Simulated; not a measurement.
## Single-point calculation, with input and output: GeAuAs

The run: single-point calculation of GeAuAs (C2, 6 atoms in the cell). Method and program: DFT PBEsol, scalar-relativistic, plane waves, PAW, no spin polarisation.

The structure derives from a Materials Project entry. Figures and captions count atoms from 1; the log counts them from 0 in places.

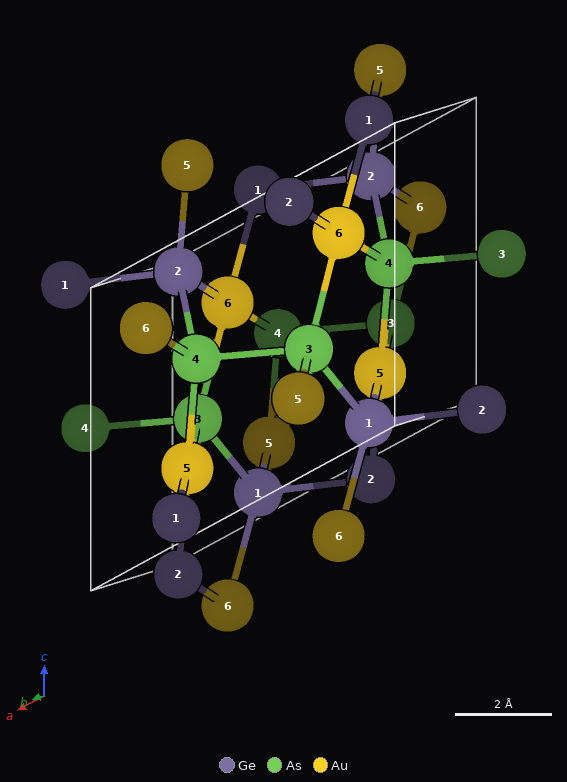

Figure 1. The input geometry (ball-and-stick view of the cell 2 times as large as that of the calculation, set on its symmetry axes, seen at an oblique angle; neighbours outside the cell are drawn fainter; atoms are numbered from 1 in the order of the input). An atom can appear more than once, as a periodic image.

**Input**
```yaml
crystal:
  lattice:
    - [3.7511151461, -3.1343126, 0.0]
    - [3.7511151461, 3.1343126, 0.0]
    - [-3.0477865058, 0.0, 5.5582377919]
  atoms:
    - { symbol: Ge, position: [0.56517248, 0.80696934, 0.07923467] }
    - { symbol: Ge, position: [0.19303066, 0.43482752, 0.92076533] }
    - { symbol: As, position: [0.43687032, 0.19188356, 0.41494159] }
    - { symbol: As, position: [0.80811644, 0.56312968, 0.58505841] }
    - { symbol: Au, position: [0.99734337, 0.50053427, 0.24712367] }
    - { symbol: Au, position: [0.49946573, 0.00265663, 0.75287633] }
basis:
  ecutwfc: 420
  fft_grid_basis: typed
kpoints:
  mp_grid: { grid: [8, 8, 6] }
hamiltonian:
  xc: pbesol
  pseudopotentials: { kind: paw }
scf:
  occupations: { method: gaussian, width: 0.05 }
output:
  forces: true
  stress: true
  eigenvalues: true
  bader: true
  write_density: true
  volumetric_format: npy
```

Run on 2 threads of Arm Neoverse N1, 98 GiB of memory available, shared host.

Launch command:
```bash
dft run input.yaml --threads 2 --pin off --max-ram 4096MiB --backend cpu --events-out ev --progress --plain --runs-dir out
```

**The program's output**
```
Engine: dft, aarch64-unknown-linux-gnu
Pseudopotentials: kind: paw
Pseudopotential: Ge, paw, valence charge 14, recommended cutoff 420 eV (normal), Ge.paw
Pseudopotential: As, paw, valence charge 15, recommended cutoff 420 eV (normal), As.paw
Pseudopotential: Au, paw, valence charge 19, recommended cutoff 420 eV (normal), Au.paw
Functional definition: PBEsol
  exchange = pbesol_x
  correlation = pbesol_c
Crystal: 6 atoms, lattice volume = 130.698 Å³
Basis set: ecut = 420 eV, 2553 PW (Γ), exchange–correlation on 72×72×90 points (8 copies of the dense FFT grid, shifted against one another)
Bands: 58, of which v1, the nominal top of the filled ones, is band 48 counted from 1 (47 counted from 0)
Symmetry: 2 space group operations
Space group: C2 (ITA 5), of the structure as read, at distance tolerance 5.1e-5 Å
k-points: 114 of 384 (time reversal used)
Non-local potential: Ge, projectors of the file, l = 0: 2, l = 1: 2, l = 2: 3, l = 3: 1
Non-local potential: As, projectors of the file, l = 0: 2, l = 1: 2, l = 2: 3, l = 3: 1
Non-local potential: Au, projectors of the file, l = 0: 3, l = 1: 2, l = 2: 2, l = 3: 1
PAW form: soft (Blöchl's): semilocal exchange-correlation on the pseudo side does not see the compensation charge
PAW frozen core: Ge, regenerated for the run's functional, and the local potential with it (the file was generated under x = pbe(κ = 0.804, μ = 0.2195149727645171), c = pbe(β = 0.06672455060314922))
PAW frozen core: As, regenerated for the run's functional, and the local potential with it (the file was generated under x = pbe(κ = 0.804, μ = 0.2195149727645171), c = pbe(β = 0.06672455060314922))
PAW frozen core: Au, regenerated for the run's functional, and the local potential with it (the file was generated under x = pbe(κ = 0.804, μ = 0.2195149727645171), c = pbe(β = 0.06672455060314922))
PAW one-centre angular grid: Ge, 590 points (default); XC on 64 Gauss nodes
PAW one-centre angular grid: As, 590 points (default); XC on 64 Gauss nodes
PAW one-centre angular grid: Au, 590 points (default); XC on 64 Gauss nodes
Initial density: superposition of atomic densities (neutral atoms: chi_scale 0, normalization atom), corrected by the library's trained network
Initial wavefunctions: pseudopotential atomic-orbital guess
Functional: x = pbesol(κ = 0.804, μ = 0.12345679012345678), c = pbesol(β = 0.046)
SCF iter   1: F=—  HF=-44147.674238 eV  |F-HF|=—  |Δ(HF+E_count)|=         —  Δρ=3.77e-3  dr2=2.09e-2  ethr=1.77e-3  ⟨swp⟩=6.0  Hψ=22721  notcnv=0  defer=8
preconditioner: auto → Resta (q_TF=auto, 2.592 Å⁻¹)  ε∞=3.6  [insulator: Δε(μ)=0.264 eV  Ē_g=15.662 eV  σ=0.050 eV  W_gap=1.00  n_scr=32 (ndim 8)  ℏωp=25.2 eV  f_vac=0.051  D(μ)=0.00/eV (n_scr^D=0)  ε∞_Penn≈3.6]
SCF iter   2: F=—  HF=-44147.670471 eV  |F-HF|=—  |Δ(HF+E_count)|=   3.77e-3  Δρ=1.50e-3  dr2=2.33e-3  ethr=2.18e-5  ⟨swp⟩=2.2  Hψ=11291  notcnv=0  defer=137
SCF iter   3: F=—  HF=-44147.670135 eV  |F-HF|=—  |Δ(HF+E_count)|=   3.37e-4  Δρ=6.98e-4  dr2=5.48e-4  ethr=2.43e-6  ⟨swp⟩=1.8  Hψ=6430  notcnv=0  defer=77
automatic band count: iteration 3 solves 57 bands in place of 58: the levels show a gap, and the empty bands left out lie too high to hold charge; the band table lists the bands solved (type scf.n_extra_bands for more)
SCF iter   4: F=—  HF=-44147.670121 eV  |F-HF|=—  |Δ(HF+E_count)|=   1.33e-5  Δρ=1.10e-4  dr2=1.55e-5  ethr=5.70e-7  ⟨swp⟩=2.0  Hψ=8517  notcnv=0  defer=77
SCF iter   5: F=—  HF=-44147.670132 eV  |F-HF|=—  |Δ(HF+E_count)|=   1.08e-5  Δρ=4.00e-5  dr2=2.87e-6  ethr=1.61e-8  ⟨swp⟩=2.0  Hψ=10797  notcnv=0  defer=77
SCF iter   6: F=—  HF=-44147.670132 eV  |F-HF|=—  |Δ(HF+E_count)|=   2.23e-7  Δρ=1.21e-5  dr2=2.32e-7  ethr=2.99e-9  ⟨swp⟩=2.0  Hψ=10797  notcnv=0  defer=77
SCF iter   7: F=-44147.670132 eV  HF=-44147.670132 eV  |F-HF|=8.58e-9  |Δ(HF+E_count)|=   1.52e-7  Δρ=3.91e-6  dr2=2.86e-8  ethr=1.04e-10  ⟨swp⟩=7.7  Hψ=25442  notcnv=0
SCF 1 converged in 7 iterations: F = -44147.670132 eV  dr2 = 2.86e-8
  greatest PAW one-centre occupation: 1.001 electrons in one spin orbital (limit 2), on the Au atom at site 5 (counted from 0), in its partial waves of l = 0
```

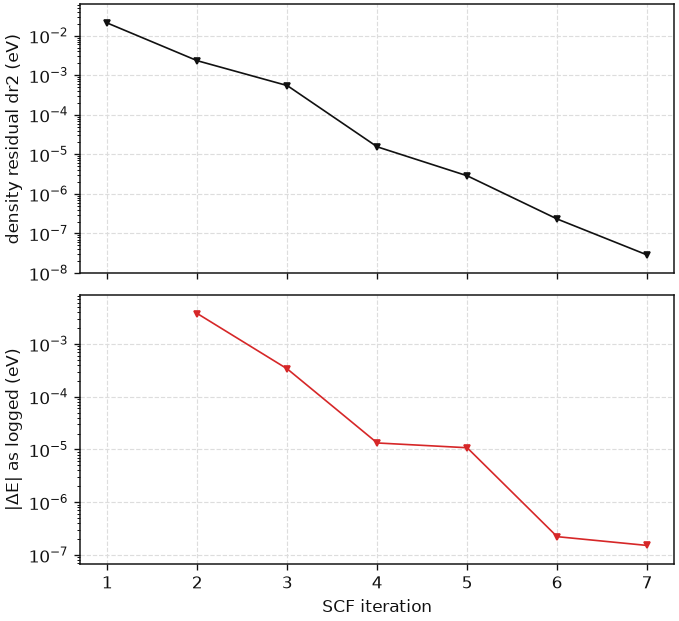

Figure 2. Convergence of the self-consistent field: density residual dr2 and size of the energy change against the SCF iteration. The residual falls at every step.

```
SCF converged after 7 iterations
Free energy (F): -44147.670132 eV
Harris-Foulkes:  -44147.670132 eV  (|F-HF|=8.58e-9)
Internal energy: -44147.670132 eV  (E = F + TS)
E sigma→0 (E₀):  -44147.670132 eV
Entropy (-TS):   -0.000001 eV (-0.000 meV/atom)
Fermi energy:    11.287839 eV
--- Per-component energies (eV) ---
  E_band       = -1452.588678
  E_kinetic    = 1636.214018
  E_local      = -13138.744685  (includes V_loc(G=0)·N_el)
  E_nonlocal   = -345.915869
  E_hartree    = 6061.165343
  E_xc         = -760.615045
  E_vxc        = -837.362674  (∫ρ·V_xc dr)
  E_paw        = -26673.607732  (= ΣΔE_a)
  E_vpaw       = -889.116219  (= ΣTr[D̂ρ^β])
  E_aug_tail   = 0.003351  (compensation charges beyond the density's cutoff)
  E_ewald      = -10930.557201
  E_core_change = 4.387688  (= ΣΔE_core)
  E_smearing   = -0.000001  (= −TS)
  E_closure    = -0.000000  (closes the sum)
  Σ components = -44147.670132   (vs F -44147.670132, Δ=0.00e0)
--- Forces (eV/Å), atoms counted from 1 ---
  atom   1  Ge     0.08462025    -0.06787564    -0.04067366
  atom   2  Ge    -0.08462025    -0.06787564     0.04067366
  atom   3  As    -0.09724506     0.07265168     0.04472593
  atom   4  As     0.09724506     0.07265168    -0.04472593
  atom   5  Au    -0.05122556    -0.00480011     0.04207040
  atom   6  Au     0.05122556    -0.00480011    -0.04207040
  max |Σ_I F_I| component: 4.81e-5 eV/Å
--- Stress (GPa, compression-positive) ---
       -1.015607       0.000000       0.133908
        0.000000      -1.446809       0.000000
        0.133909       0.000000      -1.338819
  P = ⅓ Tr σ = -1.2671 GPa (-12.671 kbar)
--- Band table (eV; the first three rows and the last of 114) ---
  k-point 0: bands = ["-94.9866", "-94.9865", "-46.5010", "-46.5009", "-46.4812", "-46.4802", "-46.0927", "-46.0869", "-24.7347", "-24.6742", "-24.6723", "-24.6341", "-24.6328", "-24.6219", "-24.6158", "-24.6142", "-24.6105", "-24.6096", "-13.2837", "-13.2097", "-13.2030", "-13.1810", "-13.1783", "-13.1643", "-13.1627", "-13.1093", "-13.1078", "-13.0616", "-2.1038", "0.9235", "1.9610", "4.5398", "4.7472", "5.0601", "5.5552", "5.9377", "6.3931", "6.4393", "6.5937", "6.7332", "6.9221", "7.2489", "7.6735", "8.2024", "8.5259", "8.8817", "9.0779", "9.9640", "11.5455", "13.1445", "13.4337", "15.3838", "15.6658", "15.7352", "16.0892", "17.0532", "18.1490"]
  k-point 1: bands = ["-94.9866", "-94.9865", "-46.5010", "-46.5009", "-46.4812", "-46.4802", "-46.0924", "-46.0873", "-24.7347", "-24.6742", "-24.6723", "-24.6341", "-24.6328", "-24.6219", "-24.6158", "-24.6142", "-24.6105", "-24.6096", "-13.2837", "-13.2098", "-13.2030", "-13.1810", "-13.1782", "-13.1643", "-13.1627", "-13.1093", "-13.1078", "-13.0616", "-2.0214", "0.6903", "1.9592", "4.2690", "5.0771", "5.2214", "5.5806", "6.0871", "6.4100", "6.4377", "6.5157", "6.7126", "6.7524", "7.1593", "7.5373", "8.1060", "8.7622", "8.9745", "9.5108", "9.9464", "11.6741", "13.3132", "13.4680", "14.6825", "15.3248", "15.6865", "15.9869", "16.6506", "17.6275"]
  k-point 2: bands = ["-94.9866", "-94.9866", "-46.5010", "-46.5009", "-46.4810", "-46.4804", "-46.0913", "-46.0883", "-24.7347", "-24.6742", "-24.6723", "-24.6341", "-24.6328", "-24.6219", "-24.6158", "-24.6142", "-24.6106", "-24.6096", "-13.2836", "-13.2100", "-13.2029", "-13.1810", "-13.1782", "-13.1644", "-13.1626", "-13.1092", "-13.1078", "-13.0616", "-1.8190", "0.2111", "2.0251", "3.8723", "5.4728", "5.5474", "5.8567", "6.0692", "6.2621", "6.3545", "6.5748", "6.6283", "6.7777", "7.0772", "7.4296", "7.7832", "8.9233", "9.2834", "9.9187", "10.4283", "12.0661", "13.1707", "13.6531", "14.0219", "14.7951", "15.1202", "15.7731", "16.0125", "16.6736"]
  k-point 113: bands = ["-94.9866", "-94.9866", "-46.5010", "-46.5010", "-46.4807", "-46.4807", "-46.0902", "-46.0896", "-24.7341", "-24.6741", "-24.6723", "-24.6343", "-24.6329", "-24.6218", "-24.6153", "-24.6138", "-24.6116", "-24.6097", "-13.2819", "-13.2101", "-13.2001", "-13.1775", "-13.1744", "-13.1711", "-13.1674", "-13.1088", "-13.1059", "-13.0634", "-1.0983", "-0.0216", "2.2968", "2.7713", "5.0692", "5.1747", "5.6248", "5.8435", "6.4068", "6.4494", "6.5924", "6.6708", "6.9955", "7.1448", "7.3487", "7.3509", "8.4826", "9.3003", "9.5043", "9.7096", "13.5343", "13.7843", "14.5660", "14.9457", "15.4546", "15.6786", "16.2580", "16.9603", "18.2195"]
--- Bader charges: 6 sites ---
  site symbol  charge [e]  shift [e]
     0     Ge      0.3939     0.0009
     1     Ge      0.3939     0.0009
     2     As     -0.0020     0.0003
     3     As     -0.0020     0.0003
     4     Au     -0.3919     0.0012
     5     Au     -0.3919     0.0012
  estimated error of the sums over rays = 4.6e-4 e
```

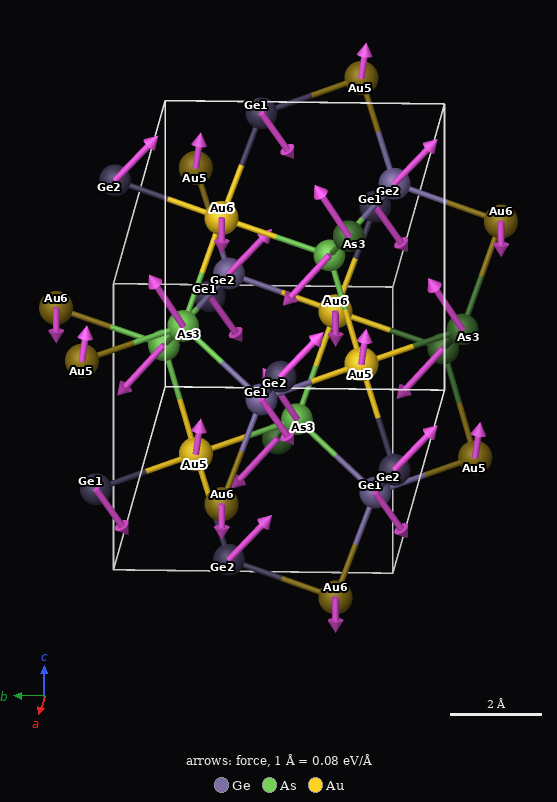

Figure 3. Forces on the atoms as pink arrows (ball-and-stick view of the cell 2 times as large as that of the calculation, set on its symmetry axes, seen at an oblique angle; neighbours outside the cell are drawn fainter; atoms are numbered from 1 in the order of the input). The largest act on As3, As4 (0.13 eV/Å); Ge1, Ge2 (0.12 eV/Å); Au5, Au6 (0.07 eV/Å). The geometry is not a stationary point of this energy.

**Key numbers**

- outcome: converged
- space group (tolerance 0.01 Å): C2 (5)
- electrons treated: 96
- free energy: −44147.6701 eV
- Fermi energy: 11.288 eV
- gap on the k-point mesh: 0.25 eV
- pressure: −1.27 GPa
- largest force (length of the vector): 0.129 eV/Å
- wall time: 2 min (CPU time 4 min)
- peak memory: 0.81 GiB

**Remarks**

Spin–orbit coupling is left out, which matters for Au.
